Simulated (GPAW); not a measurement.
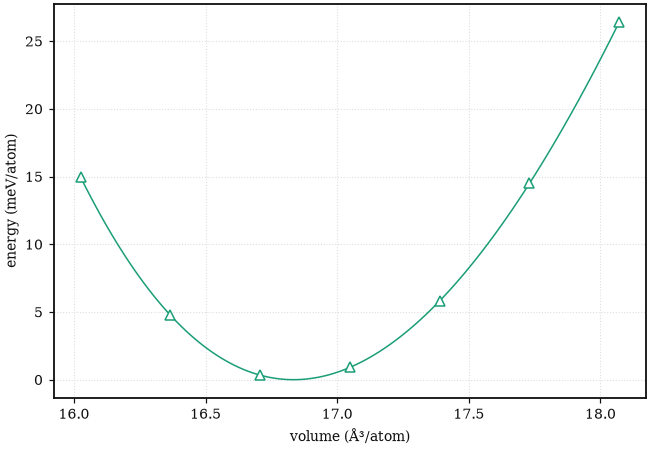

Plotted: energy against volume for Ag, space group Fm-3m (No. 225).

Cell as given: a = 2.889 Å, b = 2.889 Å, c = 2.889 Å, α = 60.00°, β = 60.00°, γ = 60.00°; 1 atom.

How it was computed, with GPAW 26.7.0: PAW DFT in plane waves, on a grid or in atomic orbitals, no spin polarisation; energies at scaled volumes of the given cell, shape and fractions fixed, counted from the fit's minimum, third-order Birch-Murnaghan fit. Level: revPBE with D4.

- k mesh: 11×11×11
- occupations: Fermi–Dirac
- smearing width: 0.05 eV
- potentials: GPAW PAW data sets (gpaw data 1.2.1)
- wave cutoff: 600 eV
- program settings: basis pw

> What equilibrium volume and bulk modulus follow from the curve?

A third-order Birch–Murnaghan fit gives V0 = 16.83 Å³/atom, B0 = 110 GPa and B′ = 6.0.

The revPBE+D4 equation of state behind this took 96 s of wall time on one thread of Arm Neoverse V1. The host was shared, so the time is rough.
